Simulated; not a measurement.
# GaAs: what the fields show

```cif
data_structure
_symmetry_space_group_name_H-M 'P 1'
_symmetry_Int_Tables_number 1
_cell_length_a 5.6664
_cell_length_b 5.6664
_cell_length_c 5.6664
_cell_angle_alpha 90.000
_cell_angle_beta 90.000
_cell_angle_gamma 90.000
_cell_volume 181.94
loop_
_atom_site_label
_atom_site_type_symbol
_atom_site_fract_x
_atom_site_fract_y
_atom_site_fract_z
_atom_site_occupancy
As1 As 0.75000 0.75000 0.25000 1
As2 As 0.25000 0.75000 0.75000 1
As3 As 0.25000 0.25000 0.25000 1
As4 As 0.75000 0.25000 0.75000 1
Ga1 Ga 0.50000 0.50000 0.00000 1
Ga2 Ga 0.00000 0.50000 0.50000 1
Ga3 Ga 0.00000 0.00000 0.00000 1
Ga4 Ga 0.50000 0.00000 0.50000 1
```

Space group F-43m.

Theory: Kohn-Sham DFT of a periodic cell, r2SCAN, built-in PAW.

The density is the valence pseudo-density of a PAW calculation; it isn't the true density close to the nuclei.

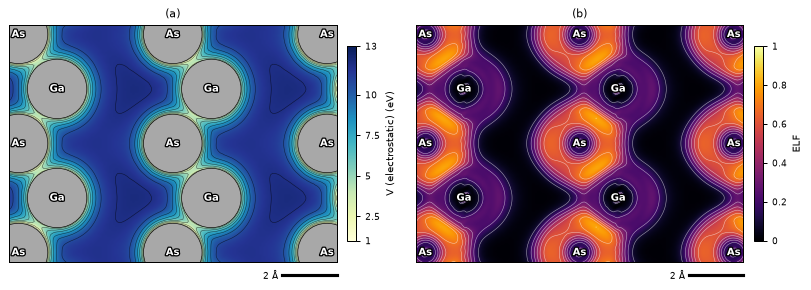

Figure 1. (a) electrostatic potential (local pseudopotential plus Hartree) felt by an electron; (b) electron localisation function on the (110) plane of the conventional cell. Grey discs cover the atomic cores in the potential map.

Question: Read the bonding off the picture.

Answer:
- Atoms in the plane: As and Ga.
- Ga–As (2.45 Å): the ELF peaks at about 0.80 between the atoms; localised, covalent bonding.
- The features right at Ga lie inside the PAW spheres, where the map follows smoothed inner orbitals and isn't to be read closely.
- Outside the cores the potential energy rises away from the atoms and is highest about 2.4 Å from the nearest atoms; its zero is arbitrary.

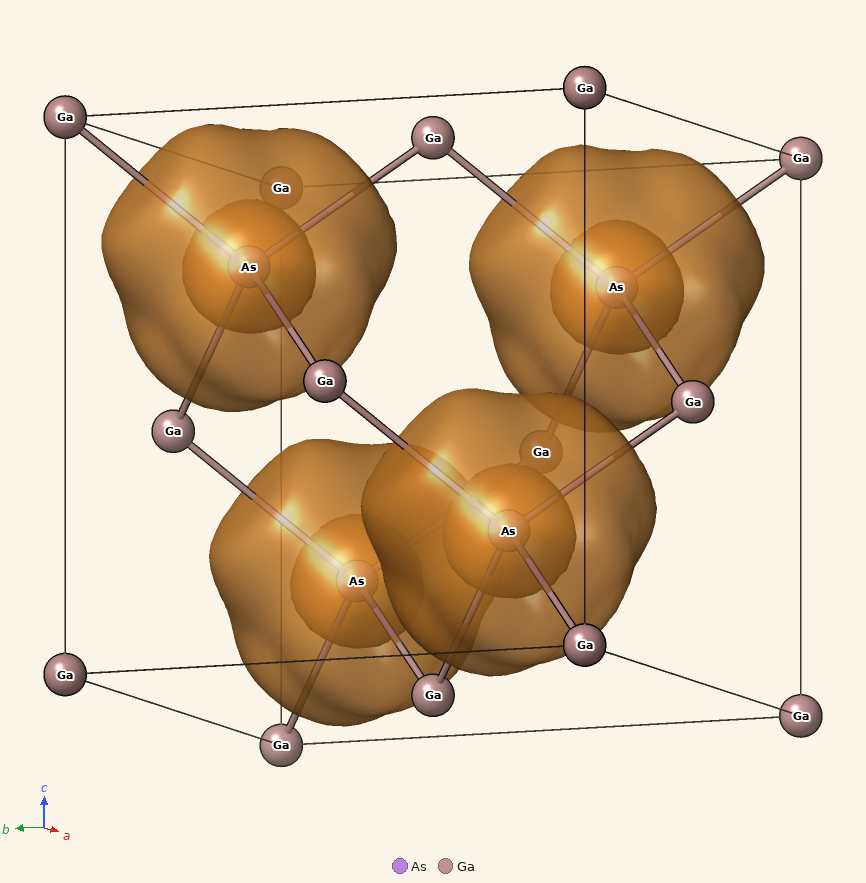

Figure 2. Isosurface of the electron localisation function at 0.55 (orange), seen at an oblique angle. Core shells and regions of very low density are left out. Sticks mark near contacts.

Question: What do the ELF domains correspond to?

Answer: At this value the surface marks out four regions on As in which the atom's valence shell and bonds are merged, counted in one cell of 8 atoms. Any copies at cell faces, edges or corners count once.

Question: Does the calculation make it a metal, or give it a gap?

Answer: It is gapped, with a Kohn–Sham gap of 0.96 eV on the k-point mesh, an upper bound to the gap of this method.

Time and hardware: the r2SCAN cell relaxation behind this (2 atoms in its input) took 7.6 s on 2 threads of Arm Neoverse V2, with a peak memory of 0.46 GiB. Launch command: `dft run input.yaml --threads 2 --pin off --max-ram 5120MiB --backend cpu --events-out ev --progress --plain --runs-dir out`. The host was shared, so the time is rough. The program was a development build.
